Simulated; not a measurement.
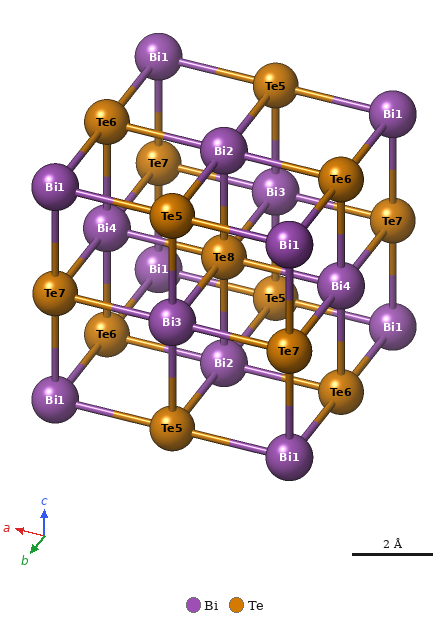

*The structure (ball-and-stick view of the cell of the calculation, seen at an oblique angle; atoms are numbered from 1 in the order of the input). An atom can appear more than once, as a periodic image.*

Near neighbours in the periodic cell (some may lie outside the picture): Bi has 6 Te at 3.23 Å; Te has 6 Bi at 3.23 Å.

**Run report: BiTe, single-point calculation**

- system: BiTe (8 atoms in the cell)
- method: DFT r2SCAN, scalar-relativistic, plane waves, PAW, no spin polarisation

The structure derives from an entry of the Crystallography Open Database. It belongs to a series of runs on one base structure; here: the relaxed cell repeated 4 times. Figures and captions count atoms from 1; the log counts them from 0 in places.

## The program's output
```
Engine: dft, aarch64-unknown-linux-gnu
Pseudopotentials: kind: paw
Pseudopotential: Bi, paw, valence charge 15, recommended cutoff 500 eV (meta_gga), Bi.paw
Pseudopotential: Te, paw, valence charge 16, recommended cutoff 500 eV (meta_gga), Te.paw
Functional definition: r2SCAN
  parameter k0 = 0.174
  parameter k1 = 0.065
  parameter a1 = 4.9479
  exchange = r2scan_x(k0 = k0, k1 = k1, a1 = a1)
  correlation = r2scan_c
Crystal: 8 atoms, lattice volume = 270.407 Å³
Basis set: ecut = 500 eV, 6931 PW (Γ), exchange–correlation on 192×192×192 points (64 copies of the dense FFT grid, shifted against one another)
Bands: 75, of which v1, the nominal top of the filled ones, is band 62 counted from 1 (61 counted from 0)
Symmetry: 192 space group operations
Space group: Fm-3m (ITA 225), of the structure as read, at distance tolerance 6.5e-5 Å
k-points: 20 of 216
Non-local potential: Bi, projectors of the file, l = 0: 2, l = 1: 2, l = 2: 2, l = 3: 2
Non-local potential: Te, projectors of the file, l = 0: 2, l = 1: 2, l = 2: 2, l = 3: 2
PAW form: soft (Blöchl's): semilocal exchange-correlation on the pseudo side does not see the compensation charge
PAW frozen core: Bi, regenerated for the run's functional (the file was generated under x = pbe(κ = 0.804, μ = 0.2195149727645171), c = pbe(β = 0.06672455060314922))
PAW frozen core: Te, regenerated for the run's functional (the file was generated under x = pbe(κ = 0.804, μ = 0.2195149727645171), c = pbe(β = 0.06672455060314922))
PAW one-centre angular grid: Bi, 590 points (default); XC on 160 Gauss nodes
PAW one-centre angular grid: Te, 590 points (default); XC on 160 Gauss nodes
Initial density: superposition of atomic densities (neutral atoms: chi_scale 0, normalization atom), corrected by the library's trained network
Initial wavefunctions: pseudopotential atomic-orbital guess
Functional: x = r2scan, c = r2scan; τ floored in thin density (d = 2e-4 eV/Å³)
SCF iter   1: F=—  HF=-77623.939212 eV  |F-HF|=—  |Δ(HF+E_count)|=         —  Δρ=2.69e-3  dr2=1.64e-2  dr2_τ=2.14e-3  ethr=1.77e-3  ⟨swp⟩=7.3  Hψ=6392  notcnv=0
preconditioner: auto → LDOS  [metal: Δε(μ)=0.032 eV  Ē_g=8.832 eV  σ=0.150 eV  W_gap=0.12  n_scr=80 (ndim 8)  ℏωp=15.0 eV  f_vac=0.012  D(μ)=5.24/eV (n_scr^D=26)  β→1.0]
SCF iter   2: F=—  HF=-77623.970985 eV  |F-HF|=—  |Δ(HF+E_count)|=   3.18e-2  Δρ=1.06e-3  dr2=3.60e-3  dr2_τ=4.74e-5  ethr=1.32e-5  ⟨swp⟩=2.2  Hψ=2614  notcnv=0
SCF iter   3: F=—  HF=-77623.970600 eV  |F-HF|=—  |Δ(HF+E_count)|=   3.85e-4  Δρ=3.42e-4  dr2=3.72e-4  dr2_τ=3.99e-6  ethr=2.90e-6  ⟨swp⟩=2.0  Hψ=2273  notcnv=0
SCF iter   4: F=—  HF=-77623.970659 eV  |F-HF|=—  |Δ(HF+E_count)|=   5.92e-5  Δρ=7.27e-5  dr2=1.84e-5  dr2_τ=7.24e-7  ethr=3.00e-7  ⟨swp⟩=2.0  Hψ=2273  notcnv=0
SCF iter   5: F=—  HF=-77623.970781 eV  |F-HF|=—  |Δ(HF+E_count)|=   1.22e-4  Δρ=1.91e-5  dr2=1.18e-6  dr2_τ=4.14e-8  ethr=1.48e-8  ⟨swp⟩=2.0  Hψ=2671  notcnv=0
SCF iter   6: F=—  HF=-77623.970781 eV  |F-HF|=—  |Δ(HF+E_count)|=   1.97e-7  Δρ=6.59e-6  dr2=1.78e-7  dr2_τ=1.96e-9  ethr=9.50e-10  ⟨swp⟩=2.0  Hψ=2673  notcnv=0
SCF iter   7: F=-77623.970781 eV  HF=-77623.970781 eV  |F-HF|=3.87e-9  |Δ(HF+E_count)|=   5.73e-8  Δρ=1.16e-6  dr2=2.04e-9  dr2_τ=9.81e-11  ethr=8.06e-11  ⟨swp⟩=15.6  Hψ=12453  notcnv=0
SCF 1 converged in 7 iterations: F = -77623.970781 eV  dr2 = 2.04e-9
  greatest PAW one-centre occupation: 0.997 electrons in one spin orbital (limit 2), on the Te atom at site 7 (counted from 0), in its partial waves of l = 2
```

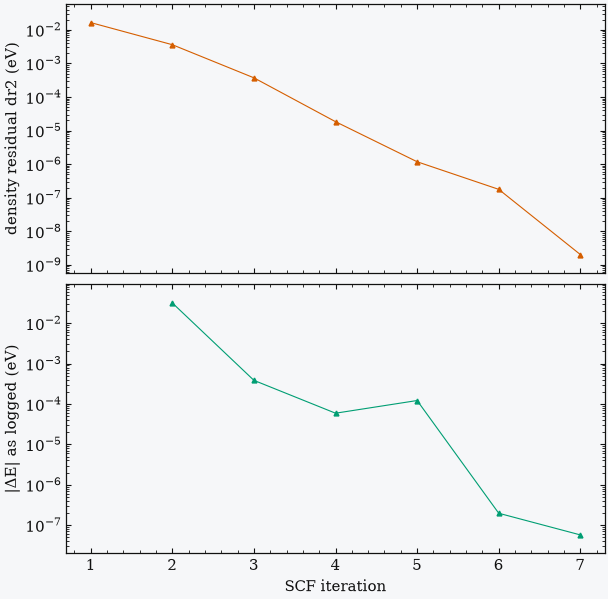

*Convergence of the self-consistent field: density residual dr2 and size of the energy change against the SCF iteration.*

The residual falls at every step.

```
SCF converged after 7 iterations
Free energy (F): -77623.970781 eV
Harris-Foulkes:  -77623.970781 eV  (|F-HF|=3.87e-9)
Internal energy: -77623.911186 eV  (E = F + TS)
E sigma→0 (E₀):  -77623.940984 eV
Entropy (-TS):   -0.059595 eV (-7.449 meV/atom)
Fermi energy:    9.782224 eV
--- Per-component energies (eV) ---
  E_band       = -1545.506122
  E_kinetic    = 1921.416781
  E_local      = -11039.263999  (includes V_loc(G=0)·N_el)
  E_nonlocal   = 1004.788018
  E_hartree    = 5157.629672
  E_xc         = -1022.674751
  E_vxc        = -1070.986045  (∫ρ·V_xc dr)
  E_paw        = -61499.341561  (= ΣΔE_a)
  E_vpaw       = -2747.425104  (= ΣTr[D̂ρ^β])
  E_aug_tail   = -0.001124  (compensation charges beyond the density's cutoff)
  E_vtau       = 70.707483  (kinetic-family band-sum trace: ∫τ·v_τ [+ j·A + Jᵃ·Aᵃ] dr)
  E_ewald      = -12151.105833
  E_core_change = 4.641611  (= ΣΔE_core)
  E_smearing   = -0.059595  (= −TS)
  E_closure    = -0.000000  (closes the sum)
  Σ components = -77623.970781   (vs F -77623.970781, Δ=0.00e0)
--- Forces (eV/Å), atoms counted from 1 ---
  atom   1  Bi     0.00000000     0.00000000    -0.00000000
  atom   2  Bi     0.00000000     0.00000000     0.00000000
  atom   3  Bi     0.00000000     0.00000000    -0.00000000
  atom   4  Bi     0.00000000     0.00000000     0.00000000
  atom   5  Te     0.00000000    -0.00000000    -0.00000000
  atom   6  Te     0.00000000    -0.00000000     0.00000000
  atom   7  Te     0.00000000    -0.00000000     0.00000000
  atom   8  Te     0.00000000    -0.00000000    -0.00000000
  max |Σ_I F_I| component: 3.19e-28 eV/Å
--- Stress (GPa, compression-positive) ---
        0.008760      -0.000000      -0.000000
       -0.000000       0.008760       0.000000
       -0.000000       0.000000       0.008760
  P = ⅓ Tr σ = 0.0088 GPa (0.088 kbar)
--- Band table (eV; the first three rows and the last of 20) ---
  k-point 0: bands = ["-28.4684", "-28.4684", "-28.4684", "-28.4680", "-28.4680", "-28.4676", "-28.4676", "-28.4676", "-28.4655", "-28.4655", "-28.4655", "-28.4653", "-28.4653", "-28.4653", "-28.4643", "-28.4643", "-28.4643", "-28.4643", "-28.4643", "-28.4643", "-14.2204", "-14.2204", "-14.2204", "-14.2030", "-14.2030", "-14.2030", "-14.2026", "-14.2026", "-14.1995", "-14.1995", "-14.1995", "-14.1978", "-14.1978", "-14.1978", "-14.1886", "-14.1886", "-14.1886", "-14.1886", "-14.1886", "-14.1886", "-4.3673", "-2.4882", "-2.4882", "-2.4882", "-0.5062", "-0.5062", "-0.5062", "1.5075", "3.8117", "3.8117", "3.8117", "5.4803", "5.4803", "5.4803", "5.4803", "5.4803", "5.4803", "6.9804", "6.9804", "6.9804", "12.0380", "12.0380", "12.0380", "12.2914", "12.2914", "12.2914", "13.5630", "13.5630", "13.5630", "13.5630", "13.5630", "13.5630", "14.8082", "14.8082", "14.8082"]
  k-point 1: bands = ["-28.4683", "-28.4683", "-28.4683", "-28.4680", "-28.4680", "-28.4676", "-28.4676", "-28.4676", "-28.4655", "-28.4654", "-28.4654", "-28.4653", "-28.4652", "-28.4652", "-28.4644", "-28.4644", "-28.4644", "-28.4644", "-28.4643", "-28.4643", "-14.2193", "-14.2193", "-14.2192", "-14.2037", "-14.2028", "-14.2023", "-14.2021", "-14.2021", "-14.1997", "-14.1989", "-14.1989", "-14.1988", "-14.1988", "-14.1981", "-14.1896", "-14.1896", "-14.1894", "-14.1894", "-14.1886", "-14.1886", "-4.2798", "-2.6817", "-2.4042", "-2.4042", "-0.7092", "-0.7092", "-0.4213", "1.2797", "3.8967", "3.8967", "4.2346", "5.3255", "5.3255", "5.5610", "5.5610", "5.9113", "5.9113", "6.8514", "6.8514", "7.4048", "11.0133", "12.0960", "12.0960", "12.3812", "12.5933", "12.5933", "12.6162", "12.6162", "13.4144", "13.4144", "13.6948", "13.6948", "14.2023", "14.3818", "14.8919"]
  k-point 2: bands = ["-28.4682", "-28.4682", "-28.4681", "-28.4680", "-28.4679", "-28.4677", "-28.4676", "-28.4676", "-28.4654", "-28.4653", "-28.4652", "-28.4652", "-28.4650", "-28.4650", "-28.4646", "-28.4646", "-28.4645", "-28.4645", "-28.4643", "-28.4643", "-14.2165", "-14.2165", "-14.2158", "-14.2069", "-14.2021", "-14.2016", "-14.2016", "-14.2014", "-14.2004", "-14.1996", "-14.1996", "-14.1990", "-14.1969", "-14.1969", "-14.1924", "-14.1924", "-14.1914", "-14.1914", "-14.1886", "-14.1886", "-4.0232", "-3.1304", "-2.1656", "-2.1656", "-1.1595", "-1.1595", "-0.1647", "0.7760", "4.1422", "4.1422", "4.9500", "4.9500", "5.3521", "5.7922", "5.7922", "6.5277", "6.5277", "7.0169", "7.0169", "8.0989", "9.6300", "10.8346", "10.8346", "12.2942", "12.2942", "12.4515", "12.6494", "13.0514", "13.0514", "13.3094", "13.3094", "13.6906", "14.1767", "14.1767", "14.4951"]
  k-point 19: bands = ["-28.4678", "-28.4678", "-28.4678", "-28.4678", "-28.4678", "-28.4678", "-28.4678", "-28.4678", "-28.4650", "-28.4650", "-28.4650", "-28.4650", "-28.4647", "-28.4647", "-28.4647", "-28.4647", "-28.4647", "-28.4647", "-28.4647", "-28.4647", "-14.2091", "-14.2091", "-14.2091", "-14.2091", "-14.2091", "-14.2091", "-14.2091", "-14.2091", "-14.1977", "-14.1977", "-14.1977", "-14.1977", "-14.1923", "-14.1923", "-14.1923", "-14.1923", "-14.1923", "-14.1923", "-14.1923", "-14.1923", "-2.3082", "-2.3082", "-2.3082", "-2.3082", "-1.9124", "-1.9124", "-1.9124", "-1.9124", "7.6634", "7.6634", "7.6634", "7.6634", "7.6634", "7.6634", "7.6634", "7.6634", "8.1545", "8.1545", "8.1545", "8.1545", "9.0956", "9.0956", "9.0956", "9.0956", "9.1001", "9.1001", "9.1001", "9.1001", "9.1001", "9.1001", "9.1001", "9.1001", "17.6082", "17.6082", "17.6082"]
```

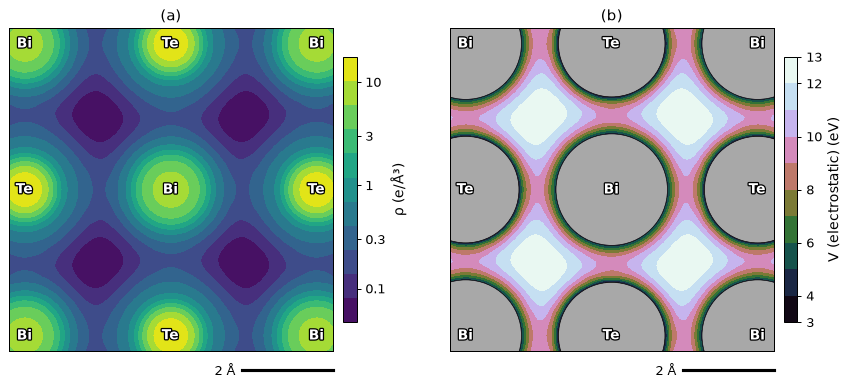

*(a) valence electron density; (b) electrostatic potential energy of an electron on the (001) plane of the conventional cell. Grey discs, where drawn, cover atomic cores.*

The section cuts through Bi and Te sites. Bi–Te (3.23 Å): ρ is about 0.22 e/Å³ halfway. Away from the nuclei the density in this plane falls to 0.05 e/Å³ at its lowest. Outside the cores the potential energy rises away from the atoms and is highest about 2.3 Å from the nearest atoms; outside the discs it spans about 10 eV, and its zero is arbitrary. Core electrons are frozen (PAW), so the fields are smoothed inside the atomic spheres.

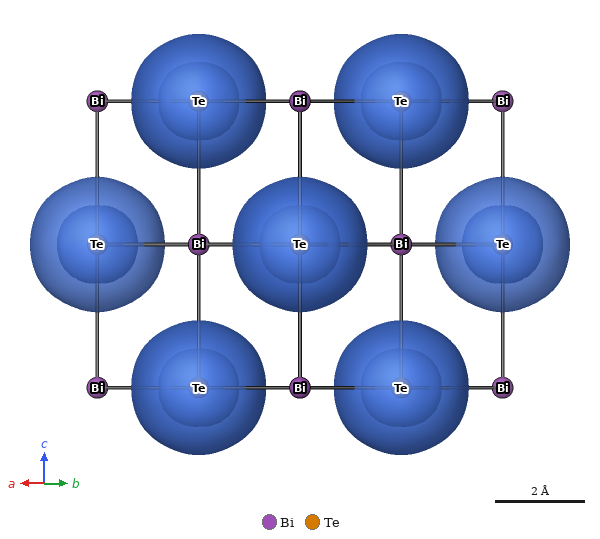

*Isosurface of the electron localisation function at 0.5 (blue), seen along [110]. Core shells and regions of very low density are left out. Sticks mark near contacts. The outline is the cell set on symmetry axes.*

Along the contacts the grid gives the following. Bi–Te (3.23 Å): the ELF peaks at about 0.65 in the valence shell of Te, 1.3 Å from its nucleus, and drops to about 0.35 between the two atoms.

The run was set up as follows.

## Input file
```yaml
crystal:
  lattice:
    - [6.4665480881, 0.0, 0.0]
    - [0.0, -6.4665480881, 0.0]
    - [0.0, 0.0, -6.4665480881]
  atoms:
    - { symbol: Bi, position: [0.0, 0.0, 0.0] }
    - { symbol: Bi, position: [0.5, 0.5, 0.0] }
    - { symbol: Bi, position: [0.5, 0.0, 0.5] }
    - { symbol: Bi, position: [0.0, 0.5, 0.5] }
    - { symbol: Te, position: [0.5, 0.0, 0.0] }
    - { symbol: Te, position: [0.0, 0.5, 0.0] }
    - { symbol: Te, position: [0.0, 0.0, 0.5] }
    - { symbol: Te, position: [0.5, 0.5, 0.5] }
basis:
  ecutwfc: 500
kpoints:
  mp_grid: { grid: [6, 6, 6] }
hamiltonian:
  xc: r2scan
scf:
  occupations: { method: gaussian, width: 0.15 }
output:
  forces: true
  stress: true
  eigenvalues: true
  write_density: true
  write_potential: true
  elf: true
  volumetric_format: npy
```

Run as:
```bash
dft run input.yaml --threads 2 --pin off --max-ram 5120MiB --backend cpu --events-out ev --progress --plain --runs-dir out
```

## Key numbers

- outcome: converged
- space group (tolerance 0.01 Å): Fm-3m (225)
- electrons treated: 124
- free energy: −77623.9708 eV
- Fermi energy: 9.782 eV
- gap on the k-point mesh: none (metallic)
- pressure: 0.01 GPa
- largest force (length of the vector): under 0.001 eV/Å
- hardware: 2 threads of Arm Neoverse V2, 24 GiB of memory available, shared host
- wall time: 26 s (CPU time 52 s)
- peak memory: 1.2 GiB

## Notes

Spin–orbit coupling is left out, which matters for Bi.
